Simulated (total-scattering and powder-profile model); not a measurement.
# TiSi₂ on a powder diffractometer, simulated

Zhiqinite (TiSi₂), orthorhombic, space group Fddd (No. 70); a = 4.773 Å, b = 8.236 Å and c = 8.523 Å. The scan is simulated, not measured: kinematic lines for Cu Kα₁ and Kα₂ radiation, an instrument's peak width, crystallites of 25 nm and a microstrain of 0.1 %, a background and counting noise; each point is the mean of seven steps.

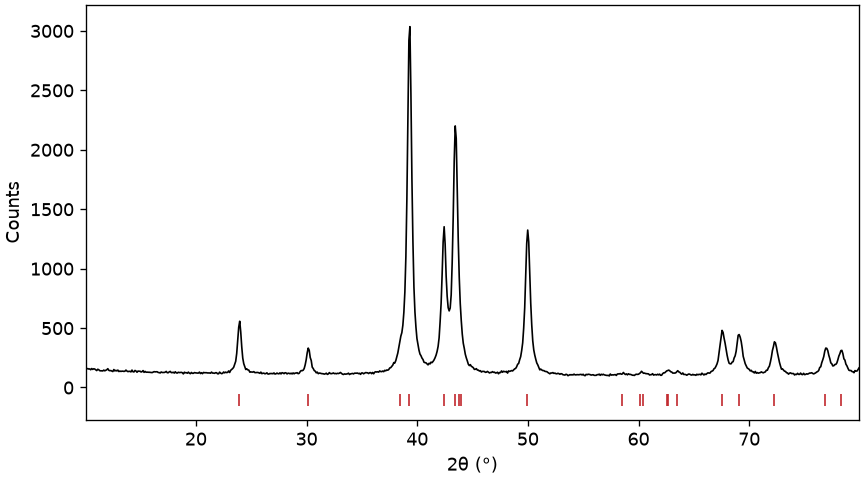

The ticks mark the lines that reach 0.4 % of the strongest. Of the 12 that reach 3 % of the strongest, 11 form maxima of their own and one merges with a neighbour. The highest peak, at 39.31°, is (131) with d = 2.292 Å. Kα₂ sets a second peak of half the height beside each line, 0.23° higher for (206) at 78.3°, where a line is 0.62° wide, so that the two merge. Between the peaks the scan holds about 110 counts, which scatter by about 4 by chance, so lines under some 0.4 % of the highest peak are lost in noise.
